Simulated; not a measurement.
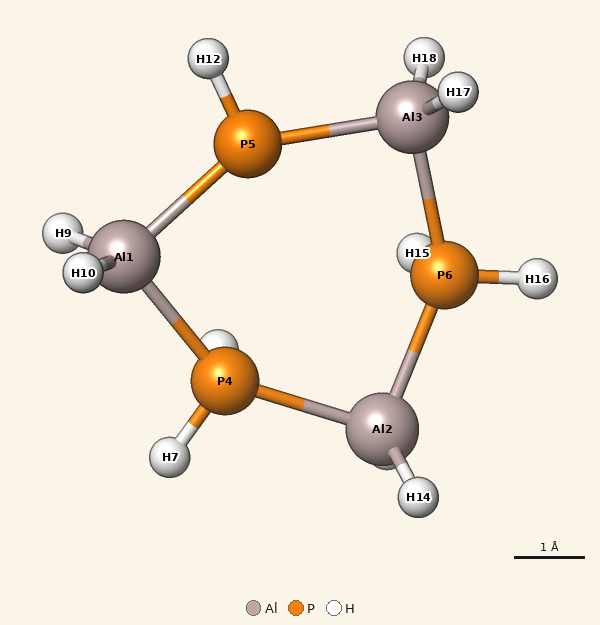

Figure 1. The input geometry (ball-and-stick view, seen at a tilt; atoms are numbered from 1 in the order of the input). Sticks mark near contacts.

**Geometry relaxation of Al$_{3}$P$_{3}$H$_{12}$**

Al$_{3}$P$_{3}$H$_{12}$, computed with RKS PBE-D4/def2-SVP.

The geometry: GFN2-xTB start. Figures and captions count atoms from 1; the log counts them from 0 in places.

### Input
```yaml
crystal:
  periodic: [false, false, false]
  atoms:
    - {symbol: Al, position_ang: [-2.330300, -1.339230, 0.300100]}
    - {symbol: Al, position_ang: [2.317690, -1.343890, 0.299860]}
    - {symbol: Al, position_ang: [0.006080, 2.677830, 0.294920]}
    - {symbol: P, position_ang: [-0.006210, -2.035330, 0.232860]}
    - {symbol: P, position_ang: [-1.761460, 1.018900, 0.227460]}
    - {symbol: P, position_ang: [1.773170, 1.018860, 0.230530]}
    - {symbol: H, position_ang: [0.001680, -3.417600, 0.120960]}
    - {symbol: H, position_ang: [-0.001470, -1.847360, -1.159600]}
    - {symbol: H, position_ang: [-2.919380, -1.684410, -1.102370]}
    - {symbol: H, position_ang: [-3.030190, -1.735620, 1.619710]}
    - {symbol: H, position_ang: [-1.599760, 0.928320, -1.164990]}
    - {symbol: H, position_ang: [-2.951540, 1.723010, 0.117400]}
    - {symbol: H, position_ang: [2.909910, -1.686930, -1.102560]}
    - {symbol: H, position_ang: [3.003770, -1.751110, 1.622630]}
    - {symbol: H, position_ang: [1.607910, 0.925080, -1.161490]}
    - {symbol: H, position_ang: [2.968720, 1.712040, 0.115410]}
    - {symbol: H, position_ang: [0.011390, 3.477350, 1.617650]}
    - {symbol: H, position_ang: [0.000000, 3.360090, -1.108470]}
basis:
  gaussian: {orbitals: def2-SVP}
hamiltonian: {xc: pbe, dispersion: d4}
scf: {lower_state_search: "off"}
output: {orbitals: {seedname: orbitals}}
relax: {f_tol: 0.02, max_steps: 100}
```

Run as:
```bash
dft run in.yaml --threads 4 --pin off --events-out ev --progress --plain --max-ram 4787MiB
```

### The program's output
```
Functional definition: PBE
  name "PBE"
  cite "Perdew, Burke & Ernzerhof, Phys. Rev. Lett. 77, 3865 (1996) doi:10.1103/PhysRevLett.77.3865"
  parent pbe
  parameter kappa = 0.804
  parameter beta = 0.06672455060314922
  exchange = pbe_x(kappa = kappa, mu = beta*pi^2/3)
  correlation = pbe_c(beta = beta)
these checks for a lower state are left out or cut short: stability, starts, cluster_reference, orbital_swaps, neighbouring_geometries, increment
1896 factors; their error is unknown
mean field evaluation 1: about -47810.5602 eV, gradient 2.7e1 eV
mean field evaluation 2: about -47812.3454 eV, gradient 1.8e1 eV
mean field evaluation 4: about -47813.7210 eV, gradient 1.4e0 eV
mean field evaluation 8: about -47813.6595 eV, gradient 1.1e-1 eV
mean field evaluation 16: about -47813.6595 eV, gradient 9.3e-6 eV
mean field -47813.65950005 eV, -1757.1195773644 hartree, gradient 2.6e-6 eV, S^2 0.000000; 0 other end points of the search recorded, 0 dependent functions left out
the calculation of the forces begins
reference -47813.65956491 eV, -1757.1195797478 hartree; 48, 48 occupied and 120, 120 virtual orbitals, 1896 factors
relax step   1: F+E_penalty+E_count = -47814.32325688 eV  Δ(F+E_penalty+E_count) = +0.000e0 eV  max|allowed force component| = 1.083e0 eV/Å  Δτ_max = 0.0000 Å  (15 SCF iters, accepted)
these checks for a lower state are left out or cut short: stability, starts, cluster_reference, orbital_swaps, neighbouring_geometries, increment
1896 factors; their error is unknown
mean field -47814.13305937 eV, -1757.1369803484 hartree, gradient 2.7e-6 eV, S^2 0.000000; 0 other end points of the search recorded, 0 dependent functions left out
[... from here on the field's lines of each further geometry are left out, up to the last ...]
relax step   2: F+E_penalty+E_count = -47814.77427913 eV  Δ(F+E_penalty+E_count) = -4.510e-1 eV  max|allowed force component| = 2.997e-1 eV/Å  Δτ_max = 0.1936 Å  (16 SCF iters, accepted)
relax step   3: F+E_penalty+E_count = -47814.96960913 eV  Δ(F+E_penalty+E_count) = -1.953e-1 eV  max|allowed force component| = 1.344e-1 eV/Å  Δτ_max = 0.2000 Å  (17 SCF iters, accepted)
relax step   4: F+E_penalty+E_count = -47815.06952400 eV  Δ(F+E_penalty+E_count) = -9.991e-2 eV  max|allowed force component| = 2.125e-1 eV/Å  Δτ_max = 0.1965 Å  (17 SCF iters, accepted)
relax step   5: F+E_penalty+E_count = -47815.11512851 eV  Δ(F+E_penalty+E_count) = -4.560e-2 eV  max|allowed force component| = 4.001e-1 eV/Å  Δτ_max = 0.1967 Å  (17 SCF iters, accepted)
relax step   6: F+E_penalty+E_count = -47815.18341456 eV  Δ(F+E_penalty+E_count) = -6.829e-2 eV  max|allowed force component| = 6.482e-2 eV/Å  Δτ_max = 0.2000 Å  (17 SCF iters, accepted)
relax step   7: F+E_penalty+E_count = -47815.19498735 eV  Δ(F+E_penalty+E_count) = -1.157e-2 eV  max|allowed force component| = 2.057e-2 eV/Å  Δτ_max = 0.1089 Å  (16 SCF iters, accepted)
relax step   8: F+E_penalty+E_count = -47815.19303207 eV  Δ(F+E_penalty+E_count) = +1.955e-3 eV  max|allowed force component| = 8.126e-2 eV/Å  Δτ_max = 0.1962 Å  (17 SCF iters, rejected (line search))
relax step   9: F+E_penalty+E_count = -47815.19971187 eV  Δ(F+E_penalty+E_count) = -4.725e-3 eV  max|allowed force component| = 4.458e-2 eV/Å  Δτ_max = 0.0957 Å  (17 SCF iters, accepted)
relax step  10: F+E_penalty+E_count = -47815.20044414 eV  Δ(F+E_penalty+E_count) = -7.323e-4 eV  max|allowed force component| = 3.620e-2 eV/Å  Δτ_max = 0.0578 Å  (18 SCF iters, accepted)
the calculation of the forces begins
reference -47814.55755022 eV, -1757.1525800996 hartree; 48, 48 occupied and 120, 120 virtual orbitals, 1896 factors
relax step  11: F+E_penalty+E_count = -47815.20109801 eV  Δ(F+E_penalty+E_count) = -6.539e-4 eV  max|allowed force component| = 2.981e-2 eV/Å  Δτ_max = 0.0149 Å  (20 SCF iters, accepted)
these checks for a lower state are left out or cut short: stability, starts, cluster_reference, orbital_swaps, neighbouring_geometries, increment
1896 factors; their error is unknown
mean field -47814.55794400 eV, -1757.1525945704 hartree, gradient 3.0e-6 eV, S^2 0.000000; 0 other end points of the search recorded, 0 dependent functions left out
the calculation of the forces begins
reference -47814.55800736 eV, -1757.1525968989 hartree; 48, 48 occupied and 120, 120 virtual orbitals, 1896 factors
relax step  12: F+E_penalty+E_count = -47815.20170368 eV  Δ(F+E_penalty+E_count) = -6.057e-4 eV  max|allowed force component| = 2.101e-3 eV/Å  Δτ_max = 0.0161 Å  (18 SCF iters, accepted)
```

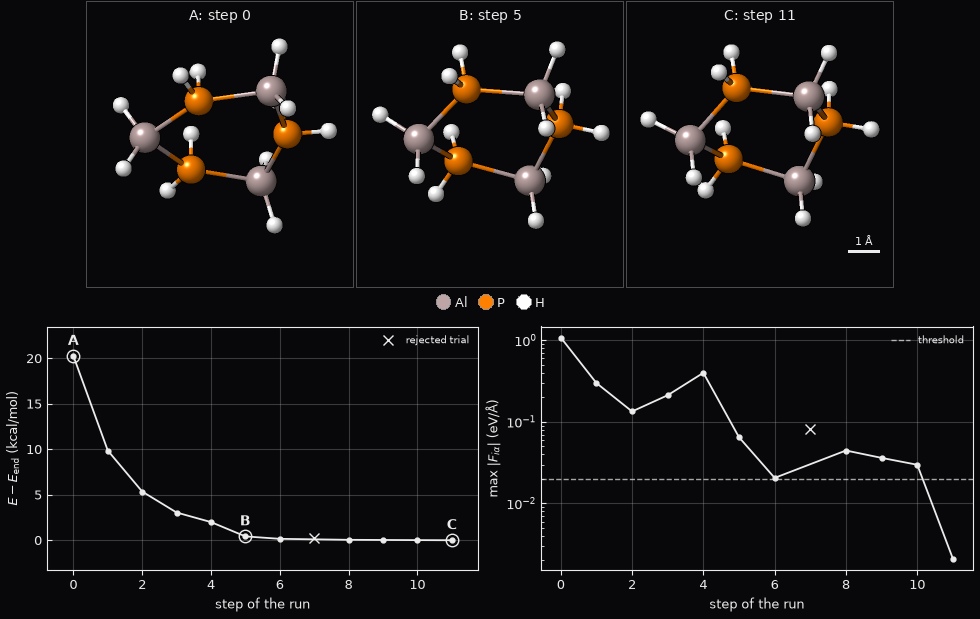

Figure 2. Frames of the relaxation (ball-and-stick view, seen at a tilt) above the curves, on which the letters mark them (the first geometry is step 0 here and step 1 in the log).

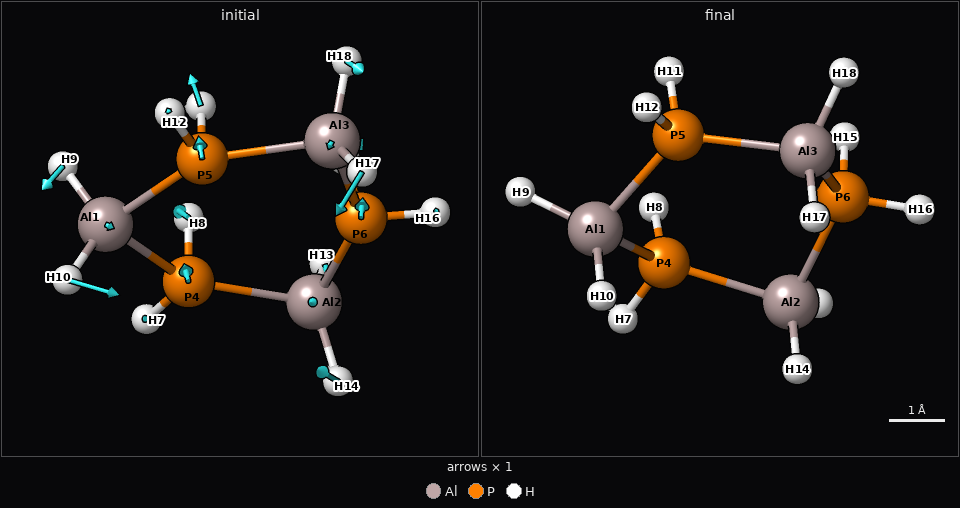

Figure 3. Before (left) and after (right) the relaxation, at one scale (ball-and-stick view, seen at a tilt). The teal arrows give the displacements, at true length. Over 11 geometry steps the energy falls by 20.3 kcal/mol. Largest force component: 1.1 eV/Å at the start, 0.0021 eV/Å at the end. The line search rejected the trial step at point 7 (counted from 0) and went back. H10 moves most after the best rigid fit: 1.05 Å. By element the largest moves are H 1.05 Å, P 0.52 Å, Al 0.21 Å. Among the contacts that change: Al2–H14 1.545 → 1.600 Å, Al1–H10 1.545 → 1.600 Å, P4–H7 1.387 → 1.431 Å, Al1–H9 1.560 → 1.602 Å. Among the angles that change: Al1–P4–Al2 146.6° → 126.0°, Al2–P6–Al3 146.0° → 126.1°, Al2–P6–H15 89.4° → 108.5°. (Atoms are counted from 1 in the order of the input.)

```
Total energy: -47815.20176704 eV, -1757.1762546309 hartree
Atom 0 at    -2.179711    -1.253059     0.415884 Å, force    -0.000248     0.000605     0.001255 eV/Å
Atom 1 at     2.174221    -1.260983     0.418219 Å, force     0.000330    -0.000468     0.001688 eV/Å
Atom 2 at     0.004995     2.514707     0.414061 Å, force     0.000505     0.000139     0.000777 eV/Å
Atom 3 at    -0.003952    -2.119913    -0.278318 Å, force     0.000078    -0.000443    -0.000661 eV/Å
Atom 4 at    -1.833378     1.063098    -0.279735 Å, force    -0.000973     0.000059    -0.000049 eV/Å
Atom 5 at     1.838051     1.056061    -0.278901 Å, force     0.000494     0.000062    -0.000289 eV/Å
Atom 6 at    -0.006697    -3.513840     0.046352 Å, force     0.000120    -0.000926    -0.000309 eV/Å
Atom 7 at    -0.003554    -2.259905    -1.702914 Å, force    -0.000046     0.001945     0.000006 eV/Å
Atom 8 at    -3.321524    -1.910016    -0.496261 Å, force     0.000128     0.000570    -0.000755 eV/Å
Atom 9 at    -2.184304    -1.254776     2.016321 Å, force    -0.000322    -0.000440     0.000243 eV/Å
Atom 10 at    -1.955205     1.132824    -1.704293 Å, force     0.002101    -0.000770    -0.000124 eV/Å
Atom 11 at    -3.039010     1.762639     0.045145 Å, force    -0.001122     0.000277    -0.000347 eV/Å
Atom 12 at     3.315009    -1.923249    -0.491385 Å, force    -0.000408     0.000749    -0.000890 eV/Å
Atom 13 at     2.175905    -1.261699     2.018657 Å, force     0.000742    -0.000396     0.000528 eV/Å
Atom 14 at     1.959901     1.124796    -1.703495 Å, force    -0.001450    -0.001068    -0.000271 eV/Å
Atom 15 at     3.046641     1.750634     0.045696 Å, force     0.000564     0.000451    -0.000458 eV/Å
Atom 16 at     0.004666     2.521600     2.014475 Å, force    -0.000195     0.000425     0.000354 eV/Å
Atom 17 at     0.007956     3.831080    -0.499498 Å, force    -0.000298    -0.000771    -0.000698 eV/Å
Dipole moment:     0.000255    -0.000387    -0.559273 e Å
Checks for a lower state left out: stability, starts, cluster_reference, orbital_swaps, neighbouring_geometries, increment
```

### Trajectory as extended XYZ (Å, eV, eV/Å), 6 of the 12 frames kept, from step=1 to step=12
```
18
Properties=species:S:1:pos:R:3:forces:R:3 step=1 energy=-47814.32326
Al   -2.3303   -1.3392    0.3001    0.2697   0.1554   0.3443
Al    2.3177   -1.3439    0.2999   -0.2578   0.1609   0.3460
Al    0.0061    2.6778    0.2949    0.0070  -0.2979   0.3617
P    -0.0062   -2.0353    0.2329   -0.0004   0.7129   0.2356
P    -1.7615    1.0189    0.2275    0.5995  -0.3548   0.2427
P     1.7732    1.0189    0.2305   -0.6222  -0.3556   0.2345
H     0.0017   -3.4176    0.1210   -0.0032  -1.0831   0.0296
H    -0.0015   -1.8474   -1.1596   -0.0096   0.0566  -0.7738
H    -2.9194   -1.6844   -1.1024   -0.1948  -0.1114  -0.5286
H    -3.0302   -1.7356    1.6197   -0.3062  -0.1756   0.6796
H    -1.5998    0.9283   -1.1650    0.0483  -0.0352  -0.7800
H    -2.9515    1.7230    0.1174   -0.9320   0.5364   0.0334
H     2.9099   -1.6869   -1.1026    0.1917  -0.1152  -0.5181
H     3.0038   -1.7511    1.6226    0.3192  -0.1828   0.6858
H     1.6079    0.9251   -1.1615   -0.0476  -0.0348  -0.7796
H     2.9687    1.7120    0.1154    0.9408   0.5363   0.0321
H     0.0114    3.4773    1.6177   -0.0040   0.3636   0.6737
H     0.0000    3.3601   -1.1085    0.0015   0.2244  -0.5188
18
Properties=species:S:1:pos:R:3:forces:R:3 step=3 energy=-47814.96961
Al   -2.3125   -1.3286    0.3767    0.1199   0.0667  -0.0848
Al    2.3062   -1.3366    0.3794   -0.1184   0.0658  -0.0881
Al    0.0057    2.6653    0.3748   -0.0035  -0.1344  -0.0875
P    -0.0043   -2.1039    0.0055   -0.0010  -0.0152  -0.0295
P    -1.8210    1.0553    0.0025   -0.0129   0.0092  -0.0275
P     1.8268    1.0496    0.0035    0.0143   0.0068  -0.0286
H    -0.0063   -3.5244    0.2038    0.0000   0.0344  -0.0270
H    -0.0047   -2.1262   -1.4293    0.0016  -0.0651   0.0419
H    -3.0423   -1.7508   -0.9885   -0.0748  -0.0422   0.0538
H    -2.8764   -1.6507    1.8352    0.0762   0.0437   0.0468
H    -1.8412    1.0665   -1.4322   -0.0565   0.0329   0.0403
H    -3.0490    1.7690    0.2020    0.0304  -0.0175  -0.0277
H     3.0361   -1.7618   -0.9850    0.0743  -0.0424   0.0554
H     2.8661   -1.6621    1.8386   -0.0754   0.0446   0.0472
H     1.8468    1.0582   -1.4313    0.0574   0.0348   0.0430
H     3.0582    1.7579    0.2024   -0.0335  -0.0195  -0.0291
H     0.0057    3.3156    1.8329    0.0007  -0.0884   0.0462
H     0.0061    3.5077   -0.9910    0.0013   0.0855   0.0553
18
Properties=species:S:1:pos:R:3:forces:R:3 step=5 energy=-47815.11513
Al   -2.2615   -1.3005    0.3545   -0.0574  -0.0281  -0.0139
Al    2.2527   -1.3095    0.3484    0.0606  -0.0271   0.0608
Al    0.0036    2.6057    0.3437    0.0017   0.0499   0.0566
P    -0.0067   -2.1197   -0.1486    0.0384  -0.4001  -0.0994
P    -1.8333    1.0596   -0.1514   -0.3256   0.2493  -0.0976
P     1.8348    1.0533   -0.1524    0.3374   0.2133  -0.0991
H    -0.0108   -3.5018    0.2790    0.0074   0.2516  -0.1206
H     0.0119   -2.3697   -1.5703   -0.0393   0.0290   0.2316
H    -3.2151   -1.8489   -0.8349    0.0852   0.0478   0.1960
H    -2.5560   -1.4683    1.9376    0.0787   0.0444  -0.2352
H    -2.0416    1.2016   -1.5730    0.0057  -0.0497   0.2336
H    -3.0258    1.7575    0.2776    0.2153  -0.1302  -0.1225
H     3.2141   -1.8618   -0.8339   -0.1052   0.0515   0.1930
H     2.5393   -1.4743    1.9341   -0.0651   0.0404  -0.2404
H     2.0515    1.1776   -1.5741   -0.0210  -0.0134   0.2280
H     3.0294    1.7485    0.2757   -0.2138  -0.1376  -0.1238
H     0.0029    2.9388    1.9289    0.0042  -0.0759  -0.2405
H     0.0105    3.7119   -0.8408   -0.0070  -0.1151   0.1933
18
Properties=species:S:1:pos:R:3:forces:R:3 step=8 energy=-47815.19303 accepted=F
Al   -2.1698   -1.2517    0.4149   -0.0632   0.0456   0.0110
Al    2.1708   -1.2587    0.4074    0.0287   0.0002   0.0726
Al    0.0068    2.5057    0.4253   -0.0346   0.0221  -0.0648
P    -0.0023   -2.1143   -0.3078    0.0156   0.0038   0.0583
P    -1.8232    1.0583   -0.3003   -0.0077  -0.0296   0.0504
P     1.8305    1.0529   -0.3036    0.0201  -0.0349   0.0496
H    -0.0110   -3.4976    0.0463    0.0146  -0.0805   0.0065
H     0.0070   -2.2860   -1.7269   -0.0280   0.0115  -0.0367
H    -3.3459   -1.9151   -0.4603    0.0782   0.0244   0.0408
H    -2.1455   -1.2057    2.0206    0.0132  -0.0405  -0.0733
H    -1.9784    1.1295   -1.7196    0.0317   0.0257  -0.0375
H    -3.0189    1.7555    0.0508   -0.0727   0.0279   0.0113
H     3.3467   -1.9411   -0.4539   -0.0813   0.0466   0.0327
H     2.1207   -1.2225    2.0132    0.0154  -0.0223  -0.0727
H     1.9867    1.1205   -1.7231   -0.0368   0.0380  -0.0359
H     3.0270    1.7490    0.0470    0.0798   0.0214   0.0088
H    -0.0025    2.4738    2.0297    0.0147  -0.0073  -0.0601
H     0.0013    3.8475   -0.4597    0.0121  -0.0519   0.0391
18
Properties=species:S:1:pos:R:3:forces:R:3 step=10 energy=-47815.20044
Al   -2.1765   -1.2537    0.4080   -0.0353   0.0246   0.0339
Al    2.1749   -1.2614    0.4107    0.0190   0.0082   0.0345
Al    0.0063    2.5089    0.4154   -0.0219   0.0241  -0.0096
P    -0.0019   -2.1261   -0.2848   -0.0058   0.0041  -0.0078
P    -1.8379    1.0655   -0.2831    0.0107  -0.0171  -0.0123
P     1.8426    1.0571   -0.2861    0.0008  -0.0148   0.0012
H    -0.0054   -3.5158    0.0574    0.0015  -0.0023  -0.0040
H    -0.0017   -2.2825   -1.7081   -0.0010   0.0011   0.0081
H    -3.3338   -1.9064   -0.4919    0.0353   0.0015   0.0115
H    -2.1749   -1.2374    2.0114    0.0039  -0.0193  -0.0326
H    -1.9744    1.1416   -1.7063    0.0089   0.0100   0.0077
H    -3.0392    1.7643    0.0585   -0.0019  -0.0054  -0.0001
H     3.3277   -1.9271   -0.4847   -0.0277   0.0101   0.0080
H     2.1649   -1.2485    2.0137    0.0018  -0.0099  -0.0290
H     1.9804    1.1301   -1.7094   -0.0132   0.0128   0.0102
H     3.0465    1.7517    0.0552    0.0052  -0.0043  -0.0028
H    -0.0015    2.5093    2.0186    0.0118  -0.0036  -0.0362
H     0.0039    3.8305   -0.4945    0.0078  -0.0200   0.0192
18
Properties=species:S:1:pos:R:3:forces:R:3 step=12 energy=-47815.20170
Al   -2.1797   -1.2531    0.4159   -0.0002   0.0006   0.0013
Al    2.1742   -1.2610    0.4182    0.0003  -0.0005   0.0017
Al    0.0050    2.5147    0.4141    0.0005   0.0001   0.0008
P    -0.0040   -2.1199   -0.2783    0.0001  -0.0004  -0.0007
P    -1.8334    1.0631   -0.2797   -0.0010   0.0001   0.0000
P     1.8381    1.0561   -0.2789    0.0005   0.0001  -0.0003
H    -0.0067   -3.5138    0.0464    0.0001  -0.0009  -0.0003
H    -0.0036   -2.2599   -1.7029    0.0000   0.0019   0.0000
H    -3.3215   -1.9100   -0.4963    0.0001   0.0006  -0.0008
H    -2.1843   -1.2548    2.0163   -0.0003  -0.0004   0.0002
H    -1.9552    1.1328   -1.7043    0.0021  -0.0008  -0.0001
H    -3.0390    1.7626    0.0451   -0.0011   0.0003  -0.0003
H     3.3150   -1.9232   -0.4914   -0.0004   0.0007  -0.0009
H     2.1759   -1.2617    2.0187    0.0007  -0.0004   0.0005
H     1.9599    1.1248   -1.7035   -0.0014  -0.0011  -0.0003
H     3.0466    1.7506    0.0457    0.0006   0.0005  -0.0005
H     0.0047    2.5216    2.0145   -0.0002   0.0004   0.0004
H     0.0080    3.8311   -0.4995   -0.0003  -0.0008  -0.0007
```

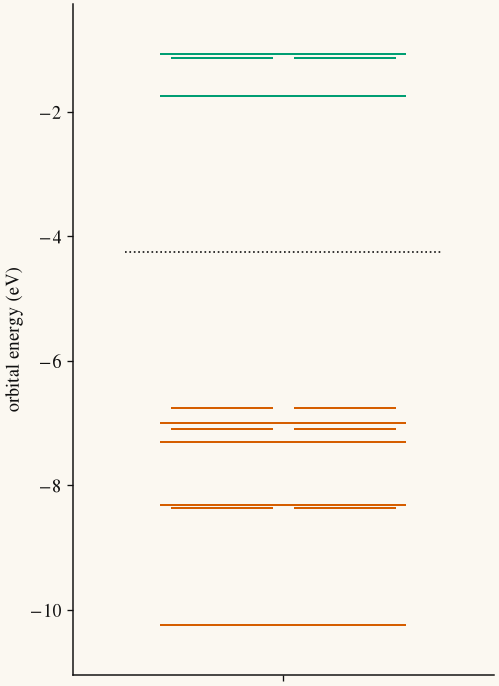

Figure 4. Orbital energies near the frontier; the dotted line parts filled from empty levels, and levels within 0.02 eV of each other stand side by side. Highest filled −6.76 eV, lowest empty −1.74 eV, 5.02 eV apart.

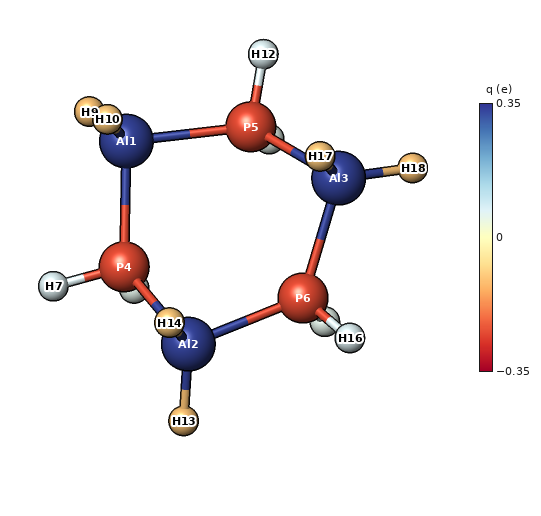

Figure 5. Mulliken charges, as the colour of each atom (ball-and-stick view, seen at a tilt; atoms are numbered from 1 in the order of the input; Mulliken charges depend strongly on the basis). By element: Al +0.33, P −0.25 and H −0.11 to +0.07 e.

### Key numbers

```csv
quantity,value
outcome,converged
total energy,−47815.2018 eV
mean-field energy,−47814.5580 eV
dispersion energy,−0.6438 eV
HOMO,−6.76 eV
LUMO,−1.74 eV
largest force (length of the vector) at the end,0.002 eV/Å
dipole moment,2.69 D
hardware,"4 threads of Arm Neoverse V2, 23 GiB of memory available, shared host"
wall time,20 s (CPU time 74 s)
peak memory,0.26 GiB
```
